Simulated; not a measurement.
# How the atoms sit in K₂PtBr₆

K₂PtBr₆ in the cubic space group Fm3̄m, with a = 10.249 Å. Cell and atoms were relaxed with PBEsol.

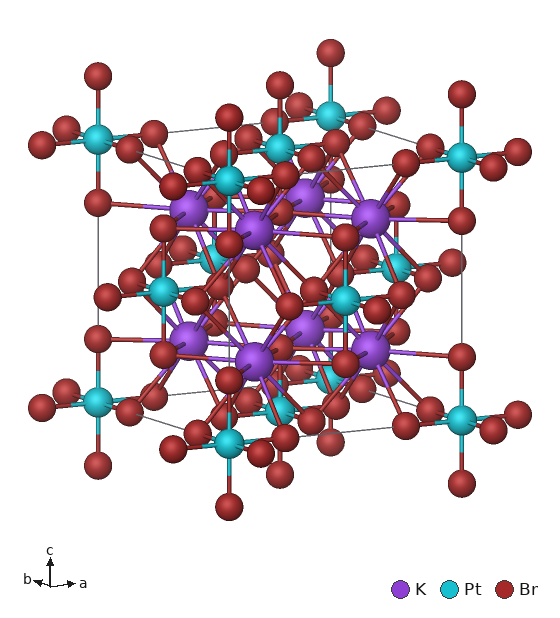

Atoms beyond the cell are drawn where they complete the neighbours of those inside.

## Exercises

1. By how many Br atoms is K surrounded, and in which shape?
2. By how many Br atoms is Pt surrounded, and in which shape?
3. And seen from Br: to which atoms is it bound?

## Answers

1. Twelve Br, at the corners of a cuboctahedron, 3.62 Å away.
2. Six Br, at the corners of a regular octahedron, 2.47 Å away.
3. To four K and one Pt.

Run time: 1.7 s on 1 × NVIDIA GB200 with 16 threads of Arm Neoverse V2, shared host (cell relaxation, PBEsol, K2PtBr6, 9 atoms, k-mesh 4×4×4, cutoff 420 eV).
